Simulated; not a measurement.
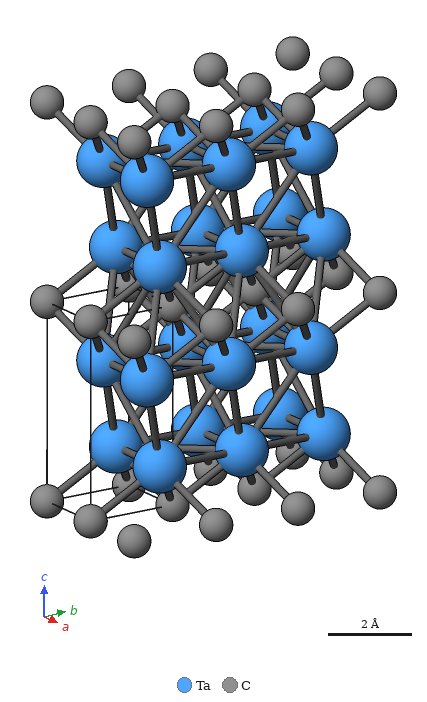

The structure as given in the input (ball-and-stick view of the cell of the calculation, repeated 2 × 3 × 2, seen slightly off an axis). An atom can appear more than once, as a periodic image.

**Geometry relaxation of Ta$_{2}$C**

- system: Ta$_{2}$C (P-3m1, 3 atoms in the cell)
- method: DFT r2SCAN + D3(BJ) with three-body term, scalar-relativistic, plane waves, PAW, no spin polarisation

The structure derives from an entry of the Crystallography Open Database. It belongs to a series of runs on one base structure; here: volume 13.669 Å³/atom.

What the program printed:
```
Engine: dft, aarch64-unknown-linux-gnu
Pseudopotentials: kind: paw
Pseudopotential: Ta, paw, valence charge 13, recommended cutoff 500 eV (meta_gga), Ta.paw
Pseudopotential: C, paw, valence charge 4, recommended cutoff 500 eV (meta_gga), C.paw
Functional definition: r2SCAN
  parameter k0 = 0.174
  parameter k1 = 0.065
  parameter a1 = 4.9479
  exchange = r2scan_x(k0 = k0, k1 = k1, a1 = a1)
  correlation = r2scan_c
Crystal: 3 atoms, lattice volume = 41.007 Å³
Basis set: ecut = 500 eV, 1085 PW (Γ), exchange–correlation on 96×96×144 points (64 copies of the dense FFT grid, shifted against one another)
Bands: 19, of which v1, the nominal top of the filled ones, is band 15 counted from 1 (14 counted from 0)
Symmetry: 12 space group operations
Space group: P-3m1 (ITA 164), of the structure as read, at distance tolerance 3.4e-5 Å
k-points: 50 of 384
Non-local potential: Ta, projectors of the file, l = 0: 3, l = 1: 2, l = 2: 2, l = 3: 1
Non-local potential: C, projectors of the file, l = 0: 2, l = 1: 2, l = 2: 1
PAW form: soft (Blöchl's): semilocal exchange-correlation on the pseudo side does not see the compensation charge
PAW frozen core: Ta, regenerated for the run's functional (the file was generated under x = pbe(κ = 0.804, μ = 0.2195149727645171), c = pbe(β = 0.06672455060314922))
PAW frozen core: C, regenerated for the run's functional (the file was generated under x = pbe(κ = 0.804, μ = 0.2195149727645171), c = pbe(β = 0.06672455060314922))
PAW one-centre angular grid: Ta, 590 points (default); XC on 160 Gauss nodes
PAW one-centre angular grid: C, 302 points (default); XC on 239 of its mesh's 2573 points in the sphere
Initial density: superposition of atomic densities (neutral atoms: chi_scale 0, normalization atom), corrected by the library's trained network
Initial wavefunctions: pseudopotential atomic-orbital guess
Functional: x = r2scan, c = r2scan; τ floored in thin density (d = 2e-4 eV/Å³)
SCF iter   1: F=—  HF=-20142.911090 eV  |F-HF|=—  |Δ(HF+E_count)|=         —  Δρ=9.74e-3  dr2=2.77e-2  dr2_τ=1.89e-1  ethr=1.77e-3  ⟨swp⟩=6.0  Hψ=4697  notcnv=0
preconditioner: auto → Kerker (q_TF=auto, 2.590 Å⁻¹)  [metal: Δε(μ)=0.037 eV  Ē_g=7.663 eV  σ=0.050 eV  W_gap=0.38  n_scr=10 (ndim 8)  ℏωp=21.7 eV  f_vac=0.000  D(μ)=0.90/eV (n_scr^D=2)]
SCF iter   2: F=—  HF=-20142.971742 eV  |F-HF|=—  |Δ(HF+E_count)|=   6.07e-2  Δρ=6.70e-3  dr2=1.30e-2  dr2_τ=8.24e-4  ethr=9.23e-5  ⟨swp⟩=2.0  Hψ=1898  notcnv=0  defer=2
SCF iter   3: F=—  HF=-20142.973614 eV  |F-HF|=—  |Δ(HF+E_count)|=   1.87e-3  Δρ=1.75e-3  dr2=2.10e-3  dr2_τ=1.03e-4  ethr=4.35e-5  ⟨swp⟩=2.0  Hψ=1478  notcnv=0  defer=2
SCF iter   4: F=—  HF=-20142.973263 eV  |F-HF|=—  |Δ(HF+E_count)|=   3.51e-4  Δρ=6.12e-4  dr2=2.04e-4  dr2_τ=3.57e-5  ethr=6.99e-6  ⟨swp⟩=2.0  Hψ=1289  notcnv=0  defer=2
SCF iter   5: F=—  HF=-20142.973250 eV  |F-HF|=—  |Δ(HF+E_count)|=   1.30e-5  Δρ=1.90e-4  dr2=2.26e-5  dr2_τ=1.39e-6  ethr=6.80e-7  ⟨swp⟩=2.0  Hψ=1288  notcnv=0  defer=2
SCF iter   6: F=—  HF=-20142.973248 eV  |F-HF|=—  |Δ(HF+E_count)|=   2.09e-6  Δρ=3.57e-5  dr2=1.37e-6  dr2_τ=2.36e-8  ethr=7.53e-8  ⟨swp⟩=2.0  Hψ=1162  notcnv=0  defer=2
SCF iter   7: F=-20142.973248 eV  HF=-20142.973248 eV  |F-HF|=1.86e-8  |Δ(HF+E_count)|=   1.74e-7  Δρ=1.10e-5  dr2=5.71e-8  dr2_τ=2.48e-9  ethr=3.33e-10  ⟨swp⟩=4.1  Hψ=4061  notcnv=0
SCF 1 converged in 7 iterations: F = -20142.973248 eV  dr2 = 5.71e-8
  greatest PAW one-centre occupation: 0.998 electrons in one spin orbital (limit 2), on the Ta atom at site 1 (counted from 0), in its partial waves of l = 0
relax step   1: F+E_penalty+E_count = -20142.97324804 eV  Δ(F+E_penalty+E_count) = +0.000e0 eV  max|allowed force component| = 6.259e-2 eV/Å  Δτ_max = 0.0000 Å  P = +1.102 GPa  Ω = 41.007 Å³  fix = [volume]  reactions: volume +1.102 GPa  (7 SCF iters, dr2 threshold 1.00e-7 eV, accepted)
Initial density: handed on by an earlier stage of this run
Initial wavefunctions: those handed on with the density
iter 1 solved again at ethr=2.89e-6 eV; its pass at ethr=3.10e-3 eV (dr2=8.68e-4 eV) is discarded
SCF iter   1: F=—  HF=-20142.971933 eV  |F-HF|=—  |Δ(HF+E_count)|=         —  Δρ=7.68e-4  dr2=7.49e-4  dr2_τ=3.23e-3  ethr=2.89e-6  ⟨swp⟩=1.2  Hψ=5143  notcnv=0
preconditioner: auto → Kerker (q_TF=auto, 2.590 Å⁻¹)  [metal: Δε(μ)=0.020 eV  Ē_g=7.622 eV  σ=0.050 eV  W_gap=0.22  n_scr=10 (ndim 8)  ℏωp=21.7 eV  f_vac=0.000  D(μ)=1.21/eV (n_scr^D=2)]
SCF iter   2: F=—  HF=-20142.973250 eV  |F-HF|=—  |Δ(HF+E_count)|=   1.32e-3  Δρ=4.48e-4  dr2=2.33e-4  dr2_τ=1.82e-6  ethr=2.50e-6  ⟨swp⟩=2.0  Hψ=1425  notcnv=0
SCF iter   3: F=—  HF=-20142.973213 eV  |F-HF|=—  |Δ(HF+E_count)|=   3.77e-5  Δρ=1.90e-4  dr2=2.30e-5  dr2_τ=1.42e-6  ethr=7.78e-7  ⟨swp⟩=2.0  Hψ=1294  notcnv=0
SCF iter   4: F=—  HF=-20142.973209 eV  |F-HF|=—  |Δ(HF+E_count)|=   4.02e-6  Δρ=8.23e-5  dr2=7.13e-6  dr2_τ=1.11e-7  ethr=7.68e-8  ⟨swp⟩=2.0  Hψ=1160  notcnv=0
SCF iter   5: F=—  HF=-20142.973207 eV  |F-HF|=—  |Δ(HF+E_count)|=   1.42e-6  Δρ=2.80e-5  dr2=3.90e-7  dr2_τ=1.47e-8  ethr=2.38e-8  ⟨swp⟩=2.0  Hψ=1247  notcnv=0
SCF iter   6: F=-20142.973207 eV  HF=-20142.973207 eV  |F-HF|=6.90e-9  |Δ(HF+E_count)|=   2.31e-8  Δρ=7.64e-6  dr2=2.54e-8  dr2_τ=2.00e-9  ethr=8.16e-10  ⟨swp⟩=5.9  Hψ=4319  notcnv=0
SCF 2 converged in 6 iterations: F = -20142.973207 eV  dr2 = 2.54e-8
relax step   2: F+E_penalty+E_count = -20142.97320729 eV  Δ(F+E_penalty+E_count) = +4.075e-5 eV  max|allowed force component| = 7.008e-2 eV/Å  Δτ_max = 0.0045 Å  P = +0.821 GPa  Ω = 41.007 Å³  energy of the carried Pulay correction = -2.624e-18 eV  fix = [volume]  (6 SCF iters, dr2 threshold 2.45e-7 eV, rejected (line search))
iter 1 solved again at ethr=8.16e-7 eV; its pass at ethr=3.10e-3 eV (dr2=2.45e-4 eV) is discarded
SCF iter   1: F=—  HF=-20142.972995 eV  |F-HF|=—  |Δ(HF+E_count)|=         —  Δρ=4.18e-4  dr2=2.10e-4  dr2_τ=9.29e-4  ethr=8.16e-7  ⟨swp⟩=1.4  Hψ=5161  notcnv=0
preconditioner: auto → Kerker (q_TF=auto, 2.590 Å⁻¹)  [metal: Δε(μ)=0.033 eV  Ē_g=7.637 eV  σ=0.050 eV  W_gap=0.36  n_scr=10 (ndim 8)  ℏωp=21.7 eV  f_vac=0.000  D(μ)=0.99/eV (n_scr^D=2)]
SCF iter   2: F=—  HF=-20142.973390 eV  |F-HF|=—  |Δ(HF+E_count)|=   3.94e-4  Δρ=2.41e-4  dr2=6.30e-5  dr2_τ=5.47e-7  ethr=6.99e-7  ⟨swp⟩=2.0  Hψ=1428  notcnv=0
SCF iter   3: F=—  HF=-20142.973381 eV  |F-HF|=—  |Δ(HF+E_count)|=   8.37e-6  Δρ=9.59e-5  dr2=6.20e-6  dr2_τ=3.74e-7  ethr=2.10e-7  ⟨swp⟩=2.0  Hψ=1293  notcnv=0
SCF iter   4: F=—  HF=-20142.973374 eV  |F-HF|=—  |Δ(HF+E_count)|=   7.26e-6  Δρ=4.06e-5  dr2=1.89e-6  dr2_τ=3.63e-8  ethr=2.07e-8  ⟨swp⟩=2.0  Hψ=1162  notcnv=0
SCF iter   5: F=—  HF=-20142.973376 eV  |F-HF|=—  |Δ(HF+E_count)|=   2.22e-6  Δρ=1.44e-5  dr2=1.05e-7  dr2_τ=3.75e-9  ethr=6.29e-9  ⟨swp⟩=2.0  Hψ=1250  notcnv=0
SCF iter   6: F=—  HF=-20142.973376 eV  |F-HF|=—  |Δ(HF+E_count)|=   5.89e-9  Δρ=3.81e-6  dr2=6.39e-9  dr2_τ=4.64e-10  ethr=3.50e-10  ⟨swp⟩=2.0  Hψ=1351  notcnv=0
SCF iter   7: F=—  HF=-20142.973376 eV  |F-HF|=—  |Δ(HF+E_count)|=  5.60e-10  Δρ=5.88e-7  dr2=2.05e-10  dr2_τ=1.17e-11  ethr=2.13e-11  ⟨swp⟩=2.1  Hψ=1351  notcnv=0
SCF iter   8: F=-20142.973376 eV  HF=-20142.973376 eV  |F-HF|=1.82e-11  |Δ(HF+E_count)|=  2.91e-11  Δρ=1.52e-7  dr2=1.27e-11  dr2_τ=3.83e-13  ethr=1.00e-12  ⟨swp⟩=4.8  Hψ=3374  notcnv=0
SCF 3 converged in 8 iterations: F = -20142.973376 eV  dr2 = 1.27e-11
relax step   3: F+E_penalty+E_count = -20142.97337638 eV  Δ(F+E_penalty+E_count) = -1.283e-4 eV  max|allowed force component| = 1.133e-3 eV/Å  Δτ_max = 0.0021 Å  P = +0.965 GPa  Ω = 41.007 Å³  energy of the carried Pulay correction = +1.050e-17 eV  fix = [volume]  reactions: volume +0.965 GPa  (8 SCF iters, accepted)
Initial wavefunctions: pseudopotential atomic-orbital guess (no wavefunctions were taken with the density)
iter 1 solved again at ethr=1.50e-8 eV; its pass at ethr=3.10e-3 eV (dr2=4.49e-6 eV) is discarded
SCF iter   1: F=—  HF=-20142.973376 eV  |F-HF|=—  |Δ(HF+E_count)|=         —  Δρ=1.01e-6  dr2=5.82e-11  dr2_τ=3.89e-10  ethr=1.50e-8  ⟨swp⟩=4.0  Hψ=7733  notcnv=0
eigensolver tolerance schedule: the retry pair's looser diagonalisation over-reported the residual by 77127.03 of it (diagonalisation noise at 0.59 of the residual, at the tolerance the schedule requests for it); recorded, not acted on — ethr = c·dr2/N_el stays at c = 1.0e-1
preconditioner: auto → Kerker (q_TF=auto, 2.590 Å⁻¹)  [metal: Δε(μ)=0.033 eV  Ē_g=7.634 eV  σ=0.050 eV  W_gap=0.35  n_scr=10 (ndim 8)  ℏωp=21.7 eV  f_vac=0.000  D(μ)=1.02/eV (n_scr^D=2)]
SCF iter   2: F=—  HF=-20142.973377 eV  |F-HF|=—  |Δ(HF+E_count)|=   7.62e-7  Δρ=5.27e-7  dr2=2.33e-11  dr2_τ=1.57e-11  ethr=1.00e-12  ⟨swp⟩=4.9  Hψ=5151  notcnv=0
SCF iter   3: F=-20142.973377 eV  HF=-20142.973377 eV  |F-HF|=3.64e-12  |Δ(HF+E_count)|=  2.55e-11  Δρ=1.87e-7  dr2=4.93e-12  dr2_τ=1.85e-12  ethr=1.00e-12  ⟨swp⟩=3.0  Hψ=3051  notcnv=0
SCF 4 converged in 3 iterations: F = -20142.973377 eV  dr2 = 4.93e-12
relax step   4: F+E_penalty+E_count = -20142.97337692 eV  Δ(F+E_penalty+E_count) = -5.422e-7 eV  max|allowed force component| = 1.135e-3 eV/Å  Δτ_max = 0.0000 Å  P = +0.965 GPa  Ω = 41.007 Å³  fix = [volume]  reactions: volume +0.965 GPa  stress off target by 8.31e-2 GPa on what of the cell is left free  SCF on the basis re-selected at this cell (its energy is not comparable with the rows above)  (3 SCF iters)
```

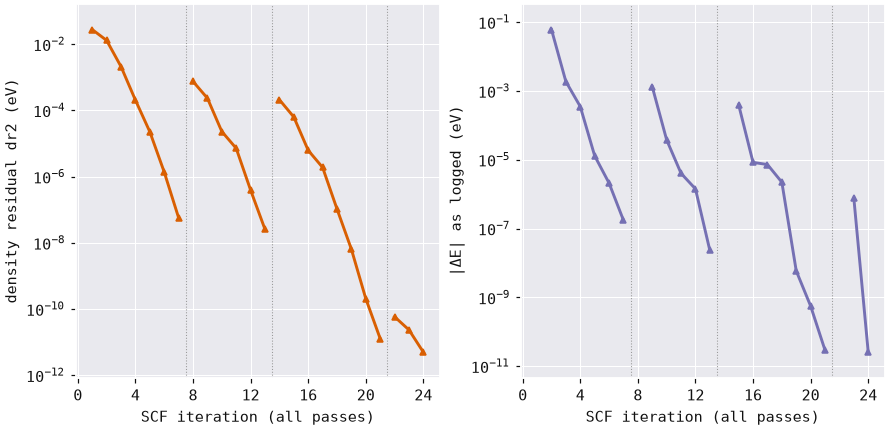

Convergence of the self-consistent field: density residual dr2 and size of the energy change against the SCF iteration. The dotted lines part the SCF passes of the relaxation: geometry steps, rejected trials and re-solves on a re-selected basis. The passes take 7, 6, 8 and 3 iterations.

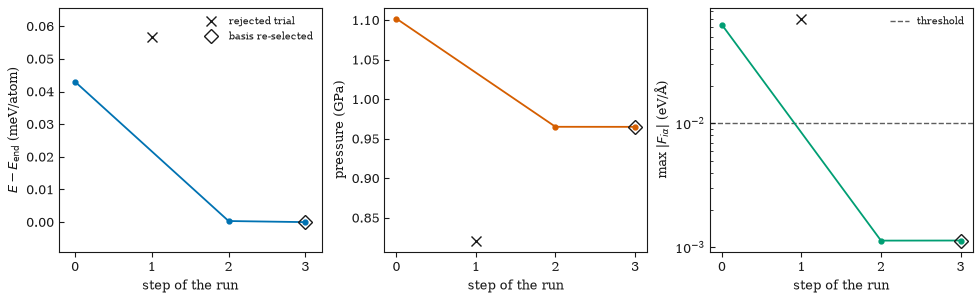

Progress of the relaxation, step by step (the first geometry is step 0 here and step 1 in the log). No atom moves by more than 0.005 Å relative to the cell. The space group stays P-3m1 (No. 164). After 2 geometry steps the energy has fallen by next to nothing (0.0 meV per atom). Largest force component: 0.063 eV/Å at the start, 0.0011 eV/Å at the end. The pressure goes from 1.10 to 0.97 GPa. The line search rejected the trial step at point 1 (counted from 0) and went back. A last SCF at the same geometry on a re-selected plane-wave basis shifts the energy by next to nothing (0.0 meV per atom).

```
basis re-selected at this cell: Δ(F+E_penalty+E_count) = -5.422e-7 eV, ΔP = -0.000 GPa vs the last step (what re-selecting the basis moved, of the pressure what is left beyond the Pulay correction that the steps carried, after the strain that the cell walked since its last selection, with what the two solves' SCF thresholds leave and, on support functions, any second-order correction that the steps lacked; it is no measure of the basis error at this ecutwfc). This SCF's stress stands 8.31e-2 GPa from its target on what of the cell is left free (relax.cell.stress_tol is 1.00e-1 GPa) and its largest allowed force component is 1.14e-3 eV/Å (relax.f_tol is 1.00e-2 eV/Å): within both
SCF converged after 3 iterations
Free energy (F): -20142.973377 eV
Harris-Foulkes:  -20142.973377 eV  (|F-HF|=3.64e-12)
Internal energy: -20142.972106 eV  (E = F + TS)
E sigma→0 (E₀):  -20142.972741 eV
Entropy (-TS):   -0.001271 eV (-0.424 meV/atom)
Fermi energy:    18.651058 eV
--- Per-component energies (eV) ---
  E_band       = -214.152440
  E_kinetic    = 824.380515
  E_local      = -1172.121907  (includes V_loc(G=0)·N_el)
  E_nonlocal   = 54.918304
  E_hartree    = 406.101284
  E_xc         = -458.013959
  E_vxc        = -511.362321  (∫ρ·V_xc dr)
  E_paw        = -16946.732771  (= ΣΔE_a)
  E_vpaw       = -247.693175  (= ΣTr[D̂ρ^β])
  E_aug_tail   = 0.000156  (compensation charges beyond the density's cutoff)
  E_vtau       = 25.523419  (kinetic-family band-sum trace: ∫τ·v_τ [+ j·A + Jᵃ·Aᵃ] dr)
  E_ewald      = -2849.388702
  E_disp       = -0.577693  (pairwise vdW)
  E_core_change = -1.537334  (= ΣΔE_core)
  E_smearing   = -0.001271  (= −TS)
  E_closure    = -0.000000  (closes the sum)
  Σ components = -20142.973377   (vs F -20142.973377, Δ=0.00e0)
--- Forces (eV/Å), atoms counted from 1 ---
  atom   1  Ta    -0.00000000     0.00000000    -0.00113515
  atom   2  Ta     0.00000000     0.00000000     0.00113515
  atom   3  C      0.00000000     0.00000000     0.00000000
  max |Σ_I F_I| component: 1.85e-17 eV/Å
--- Stress (GPa, compression-positive) ---
        1.006606       0.000000      -0.000000
        0.000000       1.006606       0.000000
       -0.000000       0.000000       0.881930
  P = ⅓ Tr σ = 0.9650 GPa (9.650 kbar)
--- Band table (eV; the first three rows and the last of 50) ---
  k-point 0: bands = ["-51.1010", "-51.0236", "-17.4651", "-16.7323", "-16.7323", "-16.6140", "-16.6140", "-16.5235", "4.7782", "11.4759", "14.8511", "14.8511", "15.2022", "18.7218", "19.2201", "19.2201", "19.8892", "19.8892", "21.1441"]
  k-point 1: bands = ["-51.0959", "-51.0288", "-17.4059", "-16.7247", "-16.7247", "-16.6217", "-16.6217", "-16.5909", "4.8938", "11.2459", "14.7764", "14.7764", "15.4276", "18.3678", "19.0057", "19.0057", "20.1338", "20.1338", "21.5934"]
  k-point 2: bands = ["-51.0820", "-51.0428", "-17.2420", "-16.7713", "-16.7043", "-16.7043", "-16.6422", "-16.6422", "5.1445", "10.7885", "14.6422", "14.6422", "16.0100", "17.6429", "18.6138", "18.6138", "20.9997", "20.9997", "22.2375"]
  k-point 49: bands = ["-51.0180", "-51.0171", "-17.3156", "-17.3050", "-17.0775", "-17.0638", "-16.6922", "-16.6916", "6.6939", "12.3043", "13.0227", "14.1261", "16.9389", "17.1010", "17.4653", "19.5399", "21.3316", "21.9565", "23.3875"]
--- Relaxed structure (3 steps of the walk, 2 accepted, 1 SCFs on fresh bases) ---
  F+E_penalty+E_count = -20142.97337692 eV   max|allowed force component| = 1.135e-3 eV/Å   (the final SCF, on the basis selected at the relaxed cell)
  cell:  # Å, volume = 41.0071 Å³
    - [3.100764006646662, -1.0771963886277762e-10, 1.2095582758682507e-20]
    - [-1.5503820032300435, 2.6853404009502895, -6.047791379705138e-21]
    - [1.920268397730556e-20, -1.3341597228827582e-30, 4.924831900936896]
  atoms:
    - { symbol: Ta, position: [0.33333333333333326, 0.6666666666666667, 0.2542021308865336] }
    - { symbol: Ta, position: [0.6666666666666666, 0.3333333333333333, 0.7457978691134665] }
    - { symbol: C, position: [-2.7907893108933896e-35, 2.489924222595533e-37, 9.055679078826712e-72] }
```

Trajectory as extended XYZ (Å, eV, eV/Å), 4 frames, from step=1 to step=4:
```
3
Lattice="3.1012 0.0000 0.0000 -1.5506 2.6857 0.0000 0.0000 0.0000 4.9234" Properties=species:S:1:pos:R:3:forces:R:3 step=1 energy=-20142.97325 pressure_GPa=1.10
Ta    0.0000    1.7905    1.2494    0.0000   0.0000   0.0626
Ta    1.5506    0.8952    3.6740    0.0000   0.0000  -0.0626
C     0.0000    0.0000    0.0000    0.0000   0.0000   0.0000
3
Lattice="3.1013 0.0000 0.0000 -1.5506 2.6858 0.0000 0.0000 0.0000 4.9233" Properties=species:S:1:pos:R:3:forces:R:3 step=2 energy=-20142.97321 pressure_GPa=0.82 accepted=F
Ta    0.0000    1.7905    1.2539    0.0000   0.0000  -0.0701
Ta    1.5506    0.8953    3.6693    0.0000   0.0000   0.0701
C     0.0000    0.0000    0.0000    0.0000   0.0000   0.0000
3
Lattice="3.1008 0.0000 0.0000 -1.5504 2.6853 0.0000 0.0000 0.0000 4.9248" Properties=species:S:1:pos:R:3:forces:R:3 step=3 energy=-20142.97338 pressure_GPa=0.97
Ta    0.0000    1.7902    1.2519    0.0000   0.0000  -0.0011
Ta    1.5504    0.8951    3.6729    0.0000   0.0000   0.0011
C     0.0000    0.0000    0.0000    0.0000   0.0000   0.0000
3
Lattice="3.1008 0.0000 0.0000 -1.5504 2.6853 0.0000 0.0000 0.0000 4.9248" Properties=species:S:1:pos:R:3:forces:R:3 step=4 energy=-20142.97338 pressure_GPa=0.97
Ta    0.0000    1.7902    1.2519    0.0000   0.0000  -0.0011
Ta    1.5504    0.8951    3.6729    0.0000   0.0000   0.0011
C     0.0000    0.0000    0.0000    0.0000   0.0000   0.0000
```

The run was set up as follows.

The input:
```yaml
crystal:
  lattice:
    - [3.1012104168, -1.0e-10, 0.0]
    - [-1.5506052083, 2.6857270035, 0.0]
    - [0.0, 0.0, 4.9234141727]
  atoms:
    - { symbol: Ta, position: [0.3333333333, 0.6666666667, 0.2537733674] }
    - { symbol: Ta, position: [0.6666666667, 0.3333333333, 0.7462266326] }
    - { symbol: C, position: [0.0, 0.0, 0.0] }
basis:
  ecutwfc: 500
  ecutrho_ratio: 4
kpoints:
  mp_grid: { grid: [8, 8, 6] }
hamiltonian:
  xc: r2scan
  dispersion: d3bjatm
scf:
  occupations: { method: gaussian, width: 0.05 }
output:
  forces: true
  stress: true
  eigenvalues: true
relax:
  f_tol: 0.01
  max_steps: 40
  cell: { stress_tol: 0.1, fix: [volume] }
```

Run as:
```bash
dft run input.yaml --threads 4 --pin off --max-ram 8192MiB --backend cpu --events-out ev --progress --plain --runs-dir out
```

Summary:

- outcome: converged
- space group (tolerance 0.01 Å): P-3m1 (164)
- electrons treated: 30
- free energy: −20142.9734 eV
- dispersion energy: −0.5777 eV
- Fermi energy: 18.651 eV
- gap on the k-point mesh: none (metallic)
- pressure: 0.97 GPa
- final volume: 41.01 Å³
- largest force (length of the vector) at the end: 0.001 eV/Å
- final cell: a = 3.101 Å, b = 3.101 Å, c = 4.925 Å, α = 90.00°, β = 90.00°, γ = 120.00°
- hardware: 4 threads of Arm Neoverse V2, 24 GiB of memory available, shared host
- wall time: 5.9 s (CPU time 21 s)
- peak memory: 0.46 GiB

Notes:

Spin–orbit coupling is left out, which matters for Ta.
